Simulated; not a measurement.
# Phonons of KBr

KBr, cubic, space group Fm3̄m (No. 225), with a = 6.372 Å. The plot shows phonons computed with LDA from displaced atoms in supercells that cover a 6 × 6 × 6 mesh of wavevectors (a plane-wave cutoff of 420 eV and 6 × 6 × 6 k-points for the unit cell), at the computed lattice constants. The density of states is smoothed a little.

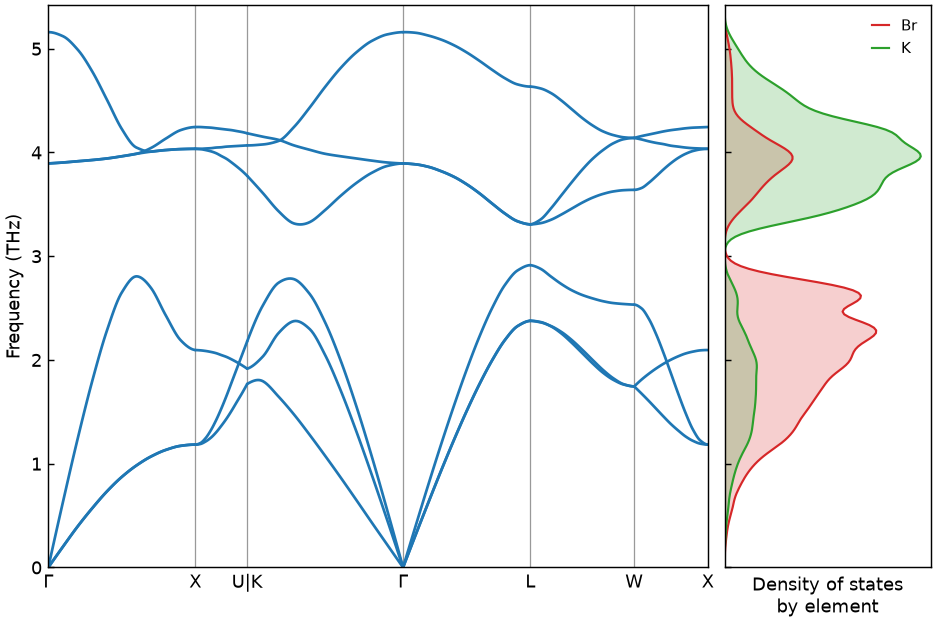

**What do the slopes of the acoustic branches at Γ tell?** The slopes of the acoustic branches next to Γ give speeds of sound towards X of 1.3 km/s for the two transverse waves and 4.0 km/s for the longitudinal one.

**What is the widest gap in the spectrum on these lines?** It runs from 2.91 to 3.31 THz, with three branches below it.

**How many atoms does the primitive cell hold, judging by the number of branches?** Two: there are 6 branches, three for each atom.

**Which of the acoustic branches coincide along a line from Γ?** Along Γ–X, for example, the two lowest branches coincide: they are the transverse acoustic pair, which reaches 1.18 THz at X.

The LO–TO splitting is included. It puts the highest mode at Γ, approached from X, at 5.16 THz; without it all modes there would lie at 3.90 THz or below.

The run (finite-displacement phonons and thermal conductivity, LDA, KBr, 2 atoms in the unit cell, k-mesh 6×6×6, cutoff 420 eV, q-mesh 6×6×6, third-order supercell 3×3×3, dense mesh 17×17×17) took 19 min on 16 threads of Arm Neoverse N1, shared host.
